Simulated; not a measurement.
# Where V_Ca puts its levels in the gap of CaO (Fm-3m)

Wanted: the transition levels of a vacancy in CaO (Fm-3m), from a cell of 54 host atoms with 1 Ca taken out.

Program: an electronic-structure code. Level of theory: place-levels on r2SCAN runs: charge-transition levels and formation energies with image-charge correction and potential alignment at the atomic sites; PAW set soft_1. Results are calculated unless marked as measured.

## (1) The starting structure

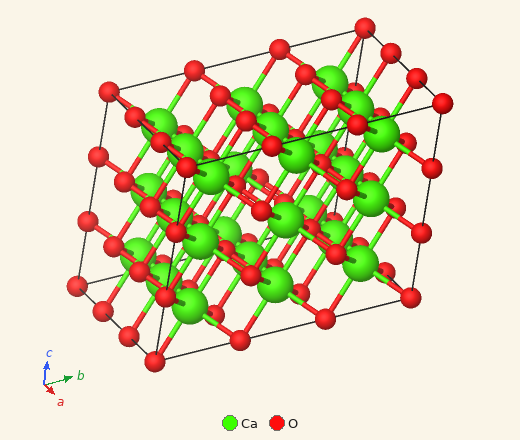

The starting structure, seen slightly off an axis (calcium green, oxygen red). Bonds to atoms that aren't drawn are left out. Some periodic images of atoms are drawn too.

The cell holds 53 atoms: 26 Ca and 27 O. Cell: a = 10.325 Å, b = 10.325 Å, c = 10.325 Å, α = 60.0°, β = 60.0°, γ = 60.0°. It derives from CaO (space group Fm-3m). Nearest the centre at fractional (0.667, 0.667, 0.333): O28 at 2.43 Å, O32 at 2.43 Å, O44 at 2.43 Å, O34 at 2.43 Å, O50 at 2.43 Å, O46 at 2.43 Å, Ca45 at 3.44 Å, Ca47 at 3.44 Å.

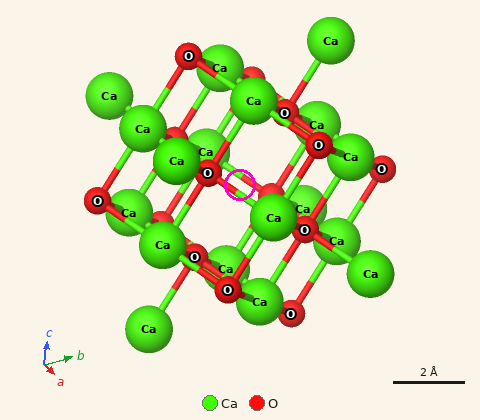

The atoms within 5 Å of the centre. A ring marks the centre wherever it is empty.

Known beforehand: the electronic dielectric constant, 3.85, and the static one, 16.67, computed on the host (DFPT, PBEsol, on the r2SCAN cell), and a cell off the functional's own equilibrium shifts the ionic part.

The relaxed host is scaled by +1.5 % along all axes; the dielectric constants are those of the unstrained host.

The cell's shortest repeat is 10.3 Å.

## (2) What was run first

A transition level is the Fermi level at which two charge states cost the same, so each charge needs its own total energy, at its own relaxed structure.

Random displacements of about 0.05 Å break the site symmetry at the start, so that the relaxation can reach a distorted minimum if there is one. Forces are taken at one point at (¼, ¼, ¼). The cell holds 2 electrons more than the neutral one, with a uniform background that keeps it neutral on the whole.

The sampling was tested on the host first: at the k-points planned (1x1x1 shifted 0.25 0.25 0.25) its energy lies 0.005 eV an atom from the dense-mesh value, under the bound of 0.02 eV set for this test; that bounds the host's error, not the defect's.

One of the inputs; charge, spin and start change from state to state.

Input file qm2.relax/input.yaml:

```yaml
crystal:
  lattice:
    - [0.0, 7.30097332, 7.30097332]
    - [7.30097332, 0.0, 7.30097332]
    - [7.30097332, 7.30097332, 0.0]
  atoms:
    - { symbol: Ca, position: [0.0, 0.0, 0.0] }
    - { symbol: O, position: [0.16666667, 0.16666667, 0.16666667] }
[... 6 atom lines left out ...]
    - { symbol: Ca, position: [0.0, 0.33333333, 0.33333333] }
[... 3 atom lines left out ...]
    - { symbol: Ca, position: [0.0, 0.66666667, 0.0] }
[... 1 atom line left out ...]
    - { symbol: Ca, position: [0.0, 0.66666667, 0.33333333] }
[... 5 atom lines left out ...]
    - { symbol: Ca, position: [0.33333333, 0.0, 0.33333333] }
[... 6 atom lines left out ...]
    - { symbol: O, position: [0.5, 0.5, 0.5] }
[... 3 atom lines left out ...]
    - { symbol: O, position: [0.5, 0.83333333, 0.16666667] }
    - { symbol: Ca, position: [0.33333333, 0.66666667, 0.33333333] }
    - { symbol: O, position: [0.5, 0.83333333, 0.5] }
    - { symbol: Ca, position: [0.33333333, 0.66666667, 0.66666667] }
[... 1 atom line left out ...]
    - { symbol: Ca, position: [0.66666667, 0.0, 0.0] }
[... 1 atom line left out ...]
    - { symbol: Ca, position: [0.66666667, 0.0, 0.33333333] }
    - { symbol: O, position: [0.83333333, 0.16666667, 0.5] }
[... 3 atom lines left out ...]
    - { symbol: O, position: [0.83333333, 0.5, 0.16666667] }
    - { symbol: Ca, position: [0.66666667, 0.33333333, 0.33333333] }
    - { symbol: O, position: [0.83333333, 0.5, 0.5] }
    - { symbol: Ca, position: [0.66666667, 0.33333333, 0.66666667] }
[... 1 atom line left out ...]
    - { symbol: Ca, position: [0.66666667, 0.66666667, 0.0] }
    - { symbol: O, position: [0.83333333, 0.83333333, 0.16666667] }
    - { symbol: O, position: [0.83333333, 0.83333333, 0.5] }
    - { symbol: Ca, position: [0.66666667, 0.66666667, 0.66666667] }
    - { symbol: O, position: [0.83333333, 0.83333333, 0.83333333] }
  host:
    repeats: [3, 3, 3]
    atoms:
      - { symbol: Ca, position: [0.0, 0.0, 0.0] }
      - { symbol: O, position: [0.5, 0.5, 0.5] }
total_charge: -2
basis:
  ecutwfc: 500
  xc_grid: 2
hamiltonian:
  xc: r2scan
  pseudopotentials: { kind: paw, paw: { folder: soft_1 } }
kpoints:
  mp_grid: { grid: [1, 1, 1], shift: [0.25, 0.25, 0.25] }
scf:
  occupations: { method: fixed }
  max_iter: 80
output:
  forces: true
  charged_corrections:
    epsilon: 3.85
    static_epsilon: 16.67
    defect_position: [0.666667, 0.666667, 0.333333]
relax:
  f_tol: 0.02
  max_steps: 80
  random_displacement: { amplitude: 0.05, seed: 1117 }
checkpoint:
  write: "../qm2.relax.run"
  compress: false
  write_wavefunctions: true
  write_every: 100000
```

On the command line:

```bash
$ dft run input.yaml --threads 4 --pin off --max-ram 15073MiB --backend cpu --events-out ev --progress --plain --runs-dir out
```

Defect states can disperse in a cell of this size, so the energy is taken again at a 2×2×2 shifted mesh, on the relaxed structure.

The run of this state that the levels use, under r2SCAN:

Input file qm2.point/input.yaml:

```yaml
crystal:
  checkpoint: "../qm2.relax.run"
  host: checkpoint
total_charge: -2
basis:
  ecutwfc: 500
  xc_grid: 2
hamiltonian:
  xc: r2scan
  pseudopotentials: { kind: paw, paw: { folder: soft_1 } }
kpoints:
  mp_grid: { grid: [2, 2, 2], shift: [0.5, 0.5, 0.5] }
scf:
  occupations: { method: fermi_dirac, width: 0.01 }
  max_iter: 80
output:
  forces: true
  eigenvalues: true
  charged_corrections:
    epsilon: 3.85
    static_epsilon: 16.67
    defect_position: [0.666667, 0.666667, 0.333333]
  eigenstates: { localisation: true }
  populations: true
checkpoint:
  read: "../qm2.relax.run"
  write: "../qm2.point.run"
  compress: false
  write_wavefunctions: false
  write_every: 100000
```

Relaxations under r2SCAN at one point at (¼, ¼, ¼); times on 4 threads of Arm Neoverse V2, shared host:

```csv
charge,moment (μB),occupations,outcome,steps,largest displacement against the far atoms (Å),time
−2,0,fixed,converged,4,0.20,66 s
−1,1,fixed,converged,5,0.20,4.5 min
0,0,fixed,not converged,-,-,73 s
0,0,fermi-dirac,converged,5,0.20,2 min
+1,1,fixed,converged,7,0.20,5.4 min
0,2,fixed,converged,5,0.20,3.5 min
```

Single points under r2SCAN at a 2×2×2 shifted mesh; times on 4 threads of Arm Neoverse V2, shared host:

```csv
charge,moment (μB),occupations,outcome,time
−2,0,fermi-dirac,converged,83 s
−1,1,fermi-dirac,converged,3.8 min
0,0,fermi-dirac,converged,1.8 min
+1,1,fermi-dirac,converged,40 min
0,2,fermi-dirac,converged,4.1 min
```

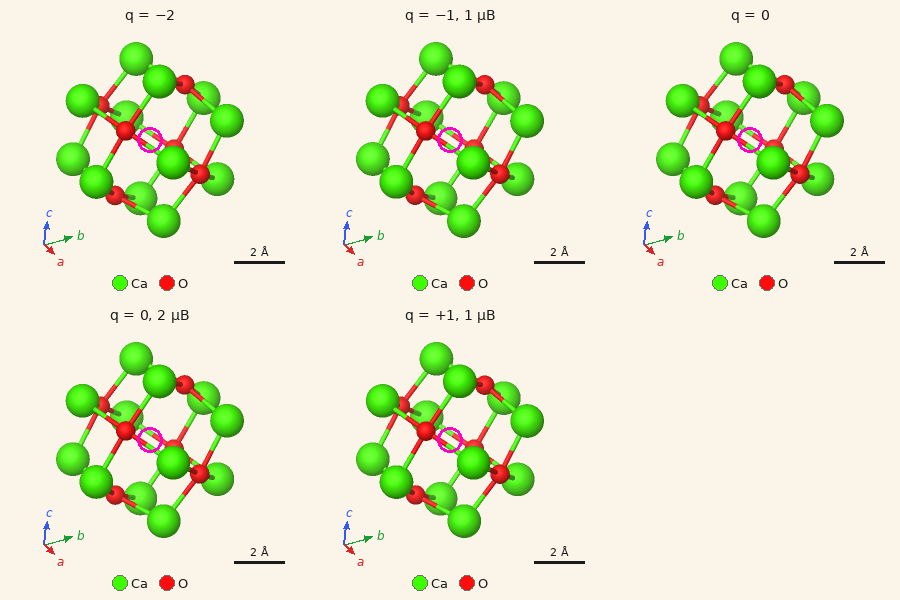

The structures near the centre after relaxation with r2SCAN, by charge. A ring marks the centre wherever it is empty.

Distances (Å) from the ideal centre to the nearest atoms after relaxation with r2SCAN:

```csv
charge,moment (μB),1.,2.,3.,4.,5.,6.
−2,0,O 2.62,O 2.63,O 2.63,O 2.63,O 2.64,O 2.64
−1,1,O 2.63,O 2.63,O 2.63,O 2.63,O 2.63,O 2.64
0,0,O 2.63,O 2.63,O 2.63,O 2.63,O 2.64,O 2.64
0,2,O 2.62,O 2.62,O 2.63,O 2.63,O 2.63,O 2.63
+1,1,O 2.62,O 2.62,O 2.62,O 2.63,O 2.63,O 2.63
```

## (3) Placing the levels, r2SCAN

A charged cell interacts with its images and the background, and its potential has another zero than the host's. place-levels removes the first by a point-charge model, screened by the static dielectric constant since the ions have relaxed around the charge, and the second by comparing potentials at atoms far from the defect.

The host is a run of the defect-free crystal in the same cutoffs, grids and k-points, so that basis and sampling errors cancel in part in the differences. Its band edges come from a run of the primitive cell that searches the zone for them. Chemical potentials are energies per atom of Ca (fcc), run with the same functional and cutoff.

Input file levels.point.yaml:

```yaml
host:
  run: host.point.run
  levels_from: { run: edges.point.run }
states: [qm2.point.run, qm1_M1.point.run, q0.point.run, qp1_M1.point.run, q0_M2.point.run]
geometry_from:
  qm2.point.run: qm2.relax.run
  qm1_M1.point.run: qm1_M1.relax.run
  q0.point.run: q0.relax_smeared.run
  qp1_M1.point.run: qp1_M1.relax.run
  q0_M2.point.run: q0_M2.relax.run
chemical_potentials:
  Ca:
    energy: -1821.671293
    dataset: <sha256 of the dataset>
epsilon: 3.85
static_epsilon: 16.67
vertical:
  - { from: qm2.point.run, to: qm2.point_neutral.run }
  - { from: qm1_M1.point.run, to: qm1_M1.point_neutral.run }
  - { from: qp1_M1.point.run, to: qp1_M1.point_neutral.run }
```

On the command line:

```bash
$ dft place-levels levels.point.yaml -- --threads 4 --pin off --max-ram 15073MiB
```

Numbers of over 12 decimals in the logs are rounded to 6 here.

Output:

```text
[... repeated set-up lines and file paths are left out, and long positions are rounded to six places ...]
(+1/0) 0.000 eV above the valence edge (-0.181 eV without the band-filling correction), 4.203 eV under the conduction edge
(0/-1) 0.123 eV above the valence edge, 4.080 eV under the conduction edge
(-1/-2) 0.384 eV above the valence edge, 3.819 eV under the conduction edge
formation energy of charge +1: +9.265 eV with the Fermi level at the valence edge
formation energy of charge 0: +9.265 eV with the Fermi level at the valence edge
formation energy of charge -1: +9.388 eV with the Fermi level at the valence edge
formation energy of charge -2: +9.772 eV with the Fermi level at the valence edge
vertical -2 to 0: no energy, since no alignment is typed
  the change from vertical[0].from (qm2.point.run) to vertical[0].to (qm2.point_neutral.run): by its potential at epsilon 3.85 it stands at 0.668 0.666 0.333, with an rms radius of about 6.5 Å (3.8 3.8 3.8 Å across the planes of the cell's vectors); [...]
vertical -1 to 0: no energy, since no alignment is typed
  the change from vertical[1].from (qm1_M1.point.run) to vertical[1].to (qm1_M1.point_neutral.run): by its potential at epsilon 3.85 it stands at 0.160 0.168 0.833, with an rms radius of about 5.8 Å (3.3 3.4 3.4 Å across the planes of the cell's vectors); [...]
vertical +1 to 0: no energy, since no alignment is typed
  the change from vertical[2].from (qp1_M1.point.run) to vertical[2].to (qp1_M1.point_neutral.run): by its spins about the atoms it stands at 0.640 0.641 0.341, with an rms radius of about 3.5 Å (2.0 2.0 2.0 Å across the planes of the cell's vectors); [...]
[...]
of states[4] (q0_M2.point.run): its alignment with the host at atomic sites is doubtful: the cell is too small to show whether the defect's potential has decayed: take a larger one; stability_check_not_made
  of states[1] (qm1_M1.point.run): it parts from the run at its places by a charge that spreads by about 3.4 Å along one vector (1.5 Å or more is wide), by its potential at epsilon 3.85, taken for that of held ions (one typed too small widens it), where the [...]
  of states[0] (qm2.point.run): it parts from the run at its places by a charge that spreads by about 3.8 Å along one vector (1.5 Å or more is wide), by its potential at epsilon 3.85, taken for that of held ions (one typed too small widens it), where the cell [...]
  of states[2] (q0.point.run): its alignment with the host at atomic sites is doubtful: the cell is too small to show whether the defect's potential has decayed: take a larger one
  of vertical[0].from (qm2.point.run): it parts from the run at its places by a charge that spreads by about 3.8 Å along one vector (1.5 Å or more is wide), by its potential at epsilon 3.85, taken for that of held ions (one typed too small widens it), where [...]
  vertical[0].to (qm2.point_neutral.run): levels filled in part (TS 0.015 eV): its energy is of no whole electron's
  vertical[1].from (qm1_M1.point.run): levels filled in part (TS 0.005 eV): its energy is of no whole electron's
  of vertical[1].from (qm1_M1.point.run): stability_check_not_made; [...]
  vertical[1].to (qm1_M1.point_neutral.run): levels filled in part (TS 0.015 eV): its energy is of no whole electron's
  vertical[2].from (qp1_M1.point.run): levels filled in part (TS 0.005 eV): its energy is of no whole electron's
  of vertical[2].from (qp1_M1.point.run): its moments are held at its close (magnetization.spin_locking), by a field of 0.020 eV a Bohr magneton, and its energy and levels are of the state that this holds: a run that lets them go can end lower; [...]
  vertical[2].to (qp1_M1.point_neutral.run): levels filled in part (TS 0.015 eV): its energy is of no whole electron's
```

Wall time 0.46 s (4 threads of Arm Neoverse V2, shared host).

Levels between the charges placed, in eV above the valence top:

```csv
,gap (eV),(+1/0),(0/−1),(−1/−2)
r2SCAN,4.20,0.00,0.12,0.38
```

Corrections by state:

```csv
charge,moment (μB),image terms and alignment (eV),band filling (eV),ε used,"over the lowest of its charge, as the program ranks them, band filling apart (eV)"
+1,1.0,-0.435,-0.181,16.67,0.000
0,2.0,0.000,-,-,0.000
−1,1.0,0.571,-,16.67,0.000
−2,0.0,1.307,-,16.67,0.000
0,0.0,0.000,-,-,0.110
```

The charged structures listed were also run neutral, and place-levels reads from each pair, by the potential or the spins, how wide the charge is by which they differ; that can be the carrier of either run.

```csv
charge,rms radius (Å),spread where it is widest against the cell (Å),wide from (Å),reading
+1,3.5,2.03,1.46,wide
−1,5.8,3.41,1.46,wide
−2,6.5,3.77,1.46,wide
```

The neutral runs of these pairs need not share the spin of the lowest neutral state, and very wide values only mean spread over the cell.

From the program's caveats on the states, each cut to its opening words:

- charge +1 (1 μB): it parts from the run at its places by a charge that spreads by about 2 Å along one vector (1.5 Å or more is wide), by the spins about the atoms, where the [...]
- charge +1 (1 μB): a band-filling correction moves a carrier to the host's band edge, which changes its energy by -0.181 eV
- charge +1 (1 μB), 0 (2 μB), −1 (1 μB), −2, 0: its alignment with the host at atomic sites is doubtful: the cell is too small to show whether the defect's potential has decayed: take a larger one
- charge +1 (1 μB): its moments are held at its close (magnetization.spin_locking), by a field of 0.020 eV a Bohr magneton, and its energy and levels are of the state that this [...]
- charge +1 (1 μB), 0 (2 μB), −1 (1 μB): flagged: stability check not made
- charge −1 (1 μB): it parts from the run at its places by a charge that spreads by about 3.4 Å along one vector (1.5 Å or more is wide), by its potential at epsilon 3.85, taken [...]
- charge −2: it parts from the run at its places by a charge that spreads by about 3.8 Å along one vector (1.5 Å or more is wide), by its potential at epsilon 3.85, taken [...]

The host's formation energy from the elements is -3.207 eV per atom at this strain; it sets how far the chemical potentials can move.

Limit set by the element alone; other compounds of these elements are not counted. Chemical potentials from the elements' reference states: Ca 0.00 eV, O -6.41 eV. Formation energy by charge state (Ca-rich; gap 4.20 eV):

```csv
charge,at valence top (eV),at conduction bottom (eV),correction included (eV)
+1,9.26,13.47,-0.62
0,9.26,9.26,0.00
−1,9.39,5.18,0.57
−2,9.77,1.37,1.31
```

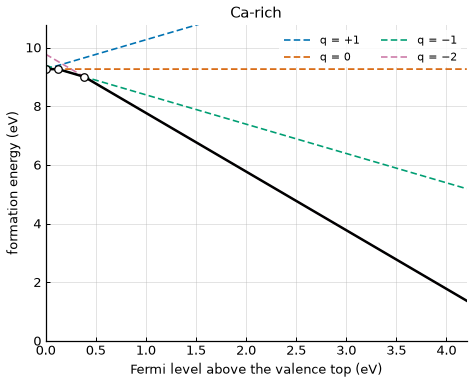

Formation energy against Fermi level; the thick line follows the lowest charge state and circles mark the transition levels.

Limit set by the element alone; other compounds of these elements are not counted. Chemical potentials from the elements' reference states: O 0.00 eV, Ca -6.41 eV. Formation energies (O-rich), with the Fermi level at the valence top and at the conduction bottom (gap 4.20 eV):

```csv
charge,at valence top (eV),at conduction bottom (eV),correction included (eV)
+1,2.85,7.05,-0.62
0,2.85,2.85,0.00
−1,2.97,-1.23,0.57
−2,3.36,-5.05,1.31
```

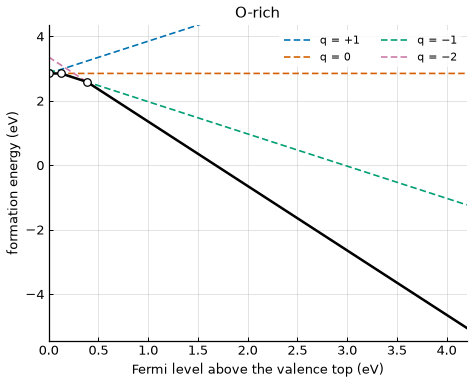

Formation energy against Fermi level; the thick line follows the lowest charge state and circles mark the transition levels.

The charge transition levels (eV, zero at the valence-band top of the host):

```csv
,conduction bottom,valence top
V_Ca,4.20,0.00
```

```csv
,level,energy (eV)
V_Ca,(+1/0),0.00
V_Ca,(0/−1),0.12
V_Ca,(−1/−2),0.38
```

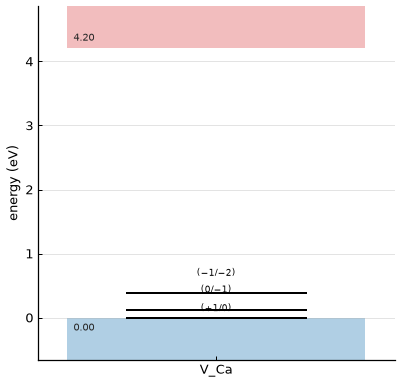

Charge transition levels. Shaded: valence and conduction bands.

## (4) Outcome

* gap of the host: 4.20 eV (r2SCAN)
* level (plus 1/0): 0.00 eV above the valence top (-0.18 eV above the valence top without the band-filling term)
* level (0/minus 1): 0.12 eV above the valence top
* level (minus 1/minus 2): 0.38 eV above the valence top
* lowest of the charges placed, just above the valence top (0.02 eV): 0
* lowest of the charges placed, just below the conduction bottom (0.02 eV): −2
* lowest formation energy at mid-gap of the charges run, Ca-rich: 5.57 eV
* lowest formation energy at mid-gap of the charges run, O-rich: -0.85 eV

In words: Of the charges placed (−2, −1, 0 and +1), the lowest changes at 0.12 eV (0/−1) and 0.38 eV (−1/−2) above the valence top, in a gap of 4.20 eV. (0/−1) and (−1/−2) lie nearer to a band edge than the share of the finite-size correction in them (0.57 and 0.74 eV), and that correction holds for a localised charge alone. (0/−1) lies 0.12 eV from a band edge, less than the doubt on such levels. Charges below −2 were not placed, so these runs say nothing of levels that involve them. States placed: +1 at 1 μB; 0 at 2 μB and 0 μB; −1 at 1 μB; −2 at 0 μB. Other spin states or structures, where not listed, weren't placed. The program finds carriers beyond a band edge of the host and adds a band-filling term at charge +1 (-0.18 eV); steps to such a charge show no bound level, and a defect level inside a band would be read the same way. The program doubts the alignment of potentials for at least one state, a sign that the cell is small. Limits: r2SCAN makes the gap too small and tends to spread out bound carriers; where a gas molecule sets a chemical potential or the host's formation energy, its binding is uncorrected; force components of up to 0.11 eV/Å remain in a run at the final settings.

[Logs are printed without paths, hosts, clocks, repeated set-up lines and the standing remarks that a program may print on its own settings, such as how far it seeks lower states.]

[Hosts, paths, dates, database ids (printed as entryN), source tags and the programs' standing remarks are cut or masked in the printed files.]

[Where a table of states has a column of steps, it counts the stored structures, which are thinned; the runs took as many ionic steps or more.]

[A defect's name tells the site on which it was built; relaxed atoms can leave that site.]

[For some hosts the program warned that the k-mesh of the response run may be too coarse for force constants and the static dielectric constant; such warnings are not shown here.]
